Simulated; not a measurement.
# Cuts through the bands of monolayer MoSeS at fixed energy

A single sheet of MoSeS, cut from the crystal (space group P3̄m1), with relaxed atoms (a = 3.253 Å in the plane). Each panel shows, at one energy, how strongly the states near the upper side of the sheet fill the zone, whose edge is drawn. Calculated with the LDA functional (a plane-wave cutoff of 420 eV and 12 × 12 × 1 k-points). Energies count from the highest filled state on the mesh of k-points. The layer is polar: the vacuum levels on its two sides differ by 0.7 eV, and that field shifts the states of one face against those of the other.

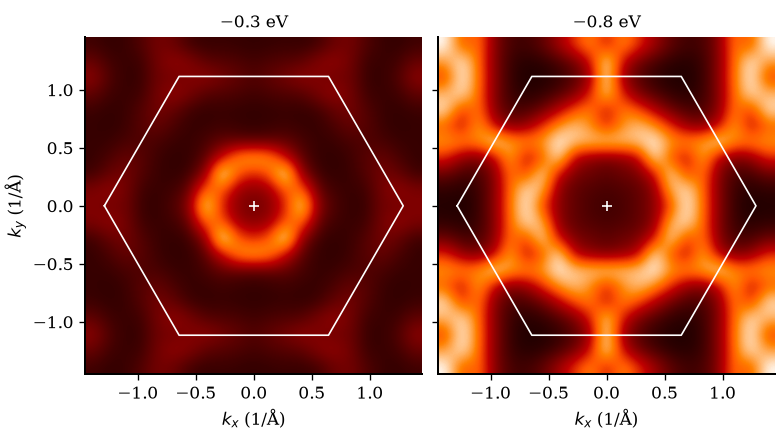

The weight is largest 0.4 1/Å from Γ for −0.3 eV and 0.7 1/Å from Γ for −0.8 eV.

The maps come from a grid 0.14 1/Å apart, with levels 300 meV wide and colours smoothed between the points, so contours are blurred, and faint weight can be the tail of states at nearby energies. Bright means much weight, and each panel has its own colour scale. Whether MoSeS takes this crystal structure at room conditions isn't tested here. Spin–orbit coupling is left out.

Measured cost of the runs behind these results (LDA, MoSeS, 3 atoms, k-mesh 12×12×1, cutoff 420 eV), all on 2 threads of Arm Neoverse V2, shared host:

| run | wall time |
| --- | --- |
| SCF, states at listed k-points, fields at the nuclei and DOS | 12 s |
| SCF and states at listed k-points | 21 s |
